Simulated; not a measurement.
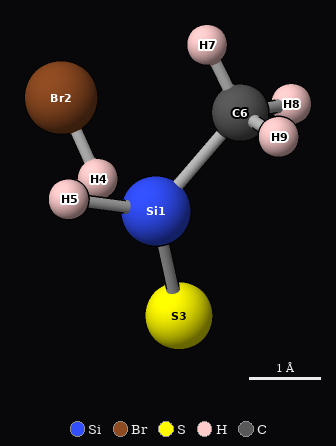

Figure 1. The input geometry (ball-and-stick view, seen at a tilt; atoms are numbered from 1 in the order of the input). Bond lengths as drawn: Br–H 1.26 Å, C–H 1.09 to 1.10 Å, C–Si 1.87 Å, H–Si 1.49 Å and S–Si 1.93 Å.

Geometry relaxation, with input and output: CH₅BrSSi (part 1 of 2)

System: CH₅BrSSi.
Method: RKS PBE0-D4/def2-TZVP.

The geometry is a transition state displaced along its imaginary mode. The reaction was set up to form Br2–H4 and to break Si1–Br2 and S3–H4 (atoms counted from 1 in the order of the input); sticks are drawn by distance alone. Figures and captions count atoms from 1; the log counts them from 0 in places.

Input:
```yaml
crystal:
  periodic: [false, false, false]
  atoms:
    - {symbol: Si, position_ang: [-0.725861, 0.555802, -0.101455]}
    - {symbol: Br, position_ang: [0.985212, -0.993173, -2.387647]}
    - {symbol: S, position_ang: [-2.267204, -0.482101, -0.622615]}
    - {symbol: H, position_ang: [-0.225441, -1.163526, -2.080550]}
    - {symbol: H, position_ang: [-0.368792, 1.882634, -0.681118]}
    - {symbol: C, position_ang: [0.493204, 0.105305, 1.239490]}
    - {symbol: H, position_ang: [1.513468, 0.461395, 1.074932]}
    - {symbol: H, position_ang: [0.493886, -0.971433, 1.423190]}
    - {symbol: H, position_ang: [0.101428, 0.605098, 2.135773]}
basis:
  gaussian: {orbitals: def2-TZVP}
hamiltonian: {xc: pbe0, dispersion: d4}
relax: {f_tol: 0.005, max_steps: 200}
```

Launched with:
```bash
dft run in.yaml --threads 8 --pin off --events-out ev --progress --plain --max-ram 19148MiB
```

What the program printed:
```
Functional definition: PBE0
  name "PBE0"
  cite "Adamo & Barone, J. Chem. Phys. 110, 6158 (1999) doi:10.1063/1.478522"
  cite "Perdew, Burke & Ernzerhof, Phys. Rev. Lett. 77, 3865 (1996) doi:10.1103/PhysRevLett.77.3865"
  parent pbe
  parameter a = 0.25
  parameter kappa = 0.804
  parameter beta = 0.06672455060314922
  exchange = (1 - a)*pbe_x(kappa = kappa, mu = beta*pi^2/3) + a*exact_x
  correlation = pbe_c(beta = beta)
1352 factors; their error is unknown
mean field evaluation 1: about -89856.5025 eV, gradient 4.9e1 eV
mean field evaluation 2: about -89854.9968 eV, gradient 5.2e1 eV
mean field evaluation 4: about -89861.9555 eV, gradient 1.9e0 eV
mean field evaluation 8: about -89861.9642 eV, gradient 2.1e-2 eV
mean field evaluation 16: about -89862.4522 eV, gradient 5.1e-5 eV
mean field -89862.45218152 eV, -3302.3842067132 hartree, gradient 5.1e-5 eV, S^2 0.000000; 0 other end points of the search recorded, 0 dependent functions left out
the calculation of the forces begins
reference -89862.45221178 eV, -3302.3842078253 hartree; 38, 38 occupied and 145, 145 virtual orbitals, 1352 factors
relax step   1: F+E_penalty+E_count = -89862.66628540 eV  Δ(F+E_penalty+E_count) = +0.000e0 eV  max|allowed force component| = 6.405e0 eV/Å  Δτ_max = 0.0000 Å  (27 SCF iters, accepted)
these checks for a lower state are left out or cut short: starts, cluster_reference, orbital_swaps, neighbouring_geometries, increment
1352 factors; their error is unknown
mean field -89862.96662567 eV, -3302.4031121868 hartree, gradient 2.3e-5 eV, S^2 0.000000; 0 other end points of the search recorded, 0 dependent functions left out
the calculation of the forces begins
reference -89862.96665625 eV, -3302.4031133108 hartree; 38, 38 occupied and 145, 145 virtual orbitals, 1352 factors
relax step   2: F+E_penalty+E_count = -89863.17663932 eV  Δ(F+E_penalty+E_count) = -5.104e-1 eV  max|allowed force component| = 1.037e0 eV/Å  Δτ_max = 0.1948 Å  (30 SCF iters, accepted)
these checks for a lower state are left out or cut short: starts, cluster_reference, orbital_swaps, neighbouring_geometries, increment
1352 factors; their error is unknown
mean field -89862.96284883 eV, -3302.4029733904 hartree, gradient 1.0e-5 eV, S^2 0.000000; 0 other end points of the search recorded, 0 dependent functions left out
the calculation of the forces begins
reference -89862.96287915 eV, -3302.4029745050 hartree; 38, 38 occupied and 145, 145 virtual orbitals, 1352 factors
relax step   3: F+E_penalty+E_count = -89863.17846748 eV  Δ(F+E_penalty+E_count) = -1.828e-3 eV  max|allowed force component| = 9.421e-1 eV/Å  Δτ_max = 0.1949 Å  (32 SCF iters, accepted)
these checks for a lower state are left out or cut short: starts, cluster_reference, orbital_swaps, neighbouring_geometries, increment
1352 factors; their error is unknown
mean field evaluation 32: about -89862.4494 eV, gradient 4.0e0 eV
mean field -89862.98732094 eV, -3302.4038727240 hartree, gradient 9.6e-6 eV, S^2 0.000000; 0 other end points of the search recorded, 0 dependent functions left out
the calculation of the forces begins
reference -89862.98735092 eV, -3302.4038738259 hartree; 38, 38 occupied and 145, 145 virtual orbitals, 1352 factors
relax step   4: F+E_penalty+E_count = -89863.20560476 eV  Δ(F+E_penalty+E_count) = -2.714e-2 eV  max|allowed force component| = 1.471e-1 eV/Å  Δτ_max = 0.1939 Å  (32 SCF iters, accepted)
these checks for a lower state are left out or cut short: starts, cluster_reference, orbital_swaps, neighbouring_geometries, increment
1352 factors; their error is unknown
mean field -89862.99218317 eV, -3302.4040514078 hartree, gradient 2.6e-5 eV, S^2 0.000000; 0 other end points of the search recorded, 0 dependent functions left out
the calculation of the forces begins
reference -89862.99221332 eV, -3302.4040525158 hartree; 38, 38 occupied and 145, 145 virtual orbitals, 1352 factors
relax step   5: F+E_penalty+E_count = -89863.20812664 eV  Δ(F+E_penalty+E_count) = -2.522e-3 eV  max|allowed force component| = 8.259e-2 eV/Å  Δτ_max = 0.1127 Å  (31 SCF iters, accepted)
these checks for a lower state are left out or cut short: starts, cluster_reference, orbital_swaps, neighbouring_geometries, increment
1352 factors; their error is unknown
mean field -89862.99285699 eV, -3302.4040761701 hartree, gradient 2.2e-5 eV, S^2 0.000000; 0 other end points of the search recorded, 0 dependent functions left out
the calculation of the forces begins
reference -89862.99288708 eV, -3302.4040772761 hartree; 38, 38 occupied and 145, 145 virtual orbitals, 1352 factors
relax step   6: F+E_penalty+E_count = -89863.20928599 eV  Δ(F+E_penalty+E_count) = -1.159e-3 eV  max|allowed force component| = 2.652e-2 eV/Å  Δτ_max = 0.0334 Å  (32 SCF iters, accepted)
these checks for a lower state are left out or cut short: starts, cluster_reference, orbital_swaps, neighbouring_geometries, increment
1352 factors; their error is unknown
mean field -89862.99314336 eV, -3302.4040866941 hartree, gradient 2.3e-5 eV, S^2 0.000000; 0 other end points of the search recorded, 0 dependent functions left out
the calculation of the forces begins
reference -89862.99317346 eV, -3302.4040878001 hartree; 38, 38 occupied and 145, 145 virtual orbitals, 1352 factors
relax step   7: F+E_penalty+E_count = -89863.20940876 eV  Δ(F+E_penalty+E_count) = -1.228e-4 eV  max|allowed force component| = 1.551e-2 eV/Å  Δτ_max = 0.0081 Å  (33 SCF iters, accepted)
these checks for a lower state are left out or cut short: starts, cluster_reference, orbital_swaps, neighbouring_geometries, increment
1352 factors; their error is unknown
mean field evaluation 64: about -89862.9934 eV, gradient 1.9e-3 eV
mean field -89862.99335743 eV, -3302.4040945611 hartree, gradient 2.2e-5 eV, S^2 0.000000; 0 other end points of the search recorded, 0 dependent functions left out
the calculation of the forces begins
reference -89862.99338751 eV, -3302.4040956663 hartree; 38, 38 occupied and 145, 145 virtual orbitals, 1352 factors
relax step   8: F+E_penalty+E_count = -89863.20960635 eV  Δ(F+E_penalty+E_count) = -1.976e-4 eV  max|allowed force component| = 1.853e-2 eV/Å  Δτ_max = 0.0202 Å  (33 SCF iters, accepted)
these checks for a lower state are left out or cut short: starts, cluster_reference, orbital_swaps, neighbouring_geometries, increment
1352 factors; their error is unknown
mean field -89862.99360838 eV, -3302.4041037833 hartree, gradient 2.2e-5 eV, S^2 0.000000; 0 other end points of the search recorded, 0 dependent functions left out
the calculation of the forces begins
reference -89862.99363844 eV, -3302.4041048880 hartree; 38, 38 occupied and 145, 145 virtual orbitals, 1352 factors
relax step   9: F+E_penalty+E_count = -89863.20975866 eV  Δ(F+E_penalty+E_count) = -1.523e-4 eV  max|allowed force component| = 2.004e-2 eV/Å  Δτ_max = 0.0246 Å  (32 SCF iters, accepted)
these checks for a lower state are left out or cut short: starts, cluster_reference, orbital_swaps, neighbouring_geometries, increment
1352 factors; their error is unknown
mean field -89862.99364907 eV, -3302.4041052786 hartree, gradient 2.2e-5 eV, S^2 0.000000; 0 other end points of the search recorded, 0 dependent functions left out
the calculation of the forces begins
reference -89862.99367912 eV, -3302.4041063827 hartree; 38, 38 occupied and 145, 145 virtual orbitals, 1352 factors
relax step  10: F+E_penalty+E_count = -89863.20984386 eV  Δ(F+E_penalty+E_count) = -8.520e-5 eV  max|allowed force component| = 1.156e-2 eV/Å  Δτ_max = 0.0202 Å  (32 SCF iters, accepted)
these checks for a lower state are left out or cut short: starts, cluster_reference, orbital_swaps, neighbouring_geometries, increment
1352 factors; their error is unknown
mean field -89862.99382240 eV, -3302.4041116484 hartree, gradient 2.2e-5 eV, S^2 0.000000; 0 other end points of the search recorded, 0 dependent functions left out
the calculation of the forces begins
reference -89862.99385246 eV, -3302.4041127530 hartree; 38, 38 occupied and 145, 145 virtual orbitals, 1352 factors
relax step  11: F+E_penalty+E_count = -89863.20980686 eV  Δ(F+E_penalty+E_count) = +3.700e-5 eV  max|allowed force component| = 1.361e-2 eV/Å  Δτ_max = 0.0167 Å  (32 SCF iters, rejected (line search))
these checks for a lower state are left out or cut short: starts, cluster_reference, orbital_swaps, neighbouring_geometries, increment
1352 factors; their error is unknown
mean field -89862.99368489 eV, -3302.4041065949 hartree, gradient 2.2e-5 eV, S^2 0.000000; 0 other end points of the search recorded, 0 dependent functions left out
the calculation of the forces begins
reference -89862.99371494 eV, -3302.4041076992 hartree; 38, 38 occupied and 145, 145 virtual orbitals, 1352 factors
relax step  12: F+E_penalty+E_count = -89863.20987516 eV  Δ(F+E_penalty+E_count) = -3.130e-5 eV  max|allowed force component| = 2.965e-3 eV/Å  Δτ_max = 0.0080 Å  (32 SCF iters, accepted)
1352 factors; their error is unknown
mean field evaluation 96: about -89862.5086 eV, gradient 1.7e-4 eV
```

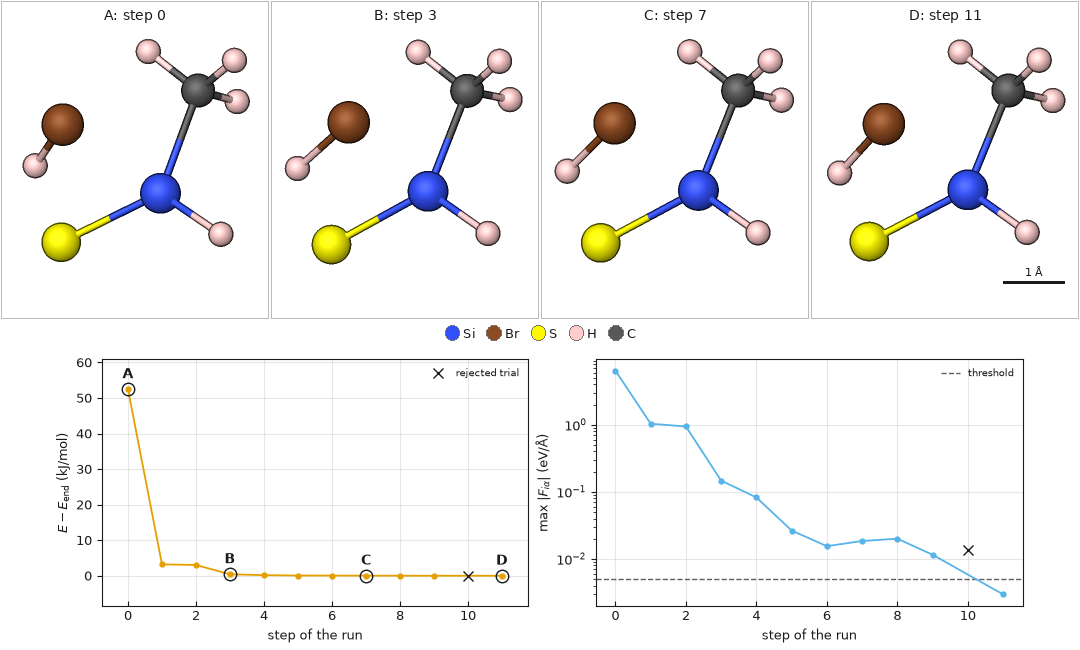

Figure 2. Frames of the relaxation (ball-and-stick view, seen at a tilt) above the curves, on which the letters mark them (the first geometry is step 0 here and step 1 in the log).

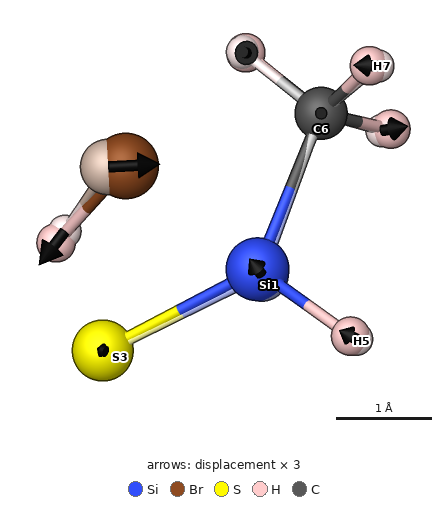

Figure 3. Start (faint) and end (solid) with the displacements as black arrows, magnified 3 times (ball-and-stick view, seen at a tilt). The two geometries are laid on each other by the best rigid fit. The atom that moves furthest after the best rigid fit is Br2 (0.19 Å). Largest moves by element: Br 0.19 Å, H 0.15 Å, Si 0.08 Å, S 0.04 Å, C 0.03 Å. Among the contacts that change: Br2–H4 1.261 → 1.439 Å, Si1–S3 1.930 → 1.957 Å, Si1–C6 1.867 → 1.851 Å, Si1–H5 1.491 → 1.486 Å. Among the angles that change: Si1–C6–H9 104.1° → 108.5°, Si1–C6–H7 115.0° → 110.9°. After 11 geometry steps the energy has fallen by 52.4 kJ/mol. The largest force component goes from 6.4 to 0.003 eV/Å. The line search rejected the trial step at point 10 (counted from 0) and went back. (Atoms are counted from 1 in the order of the input.)

The PBE0-D4/def2-TZVP run behind this (9 atoms in its input) took 27 s on 8 threads of Arm Neoverse V1. The host was shared, and the program was a development build.
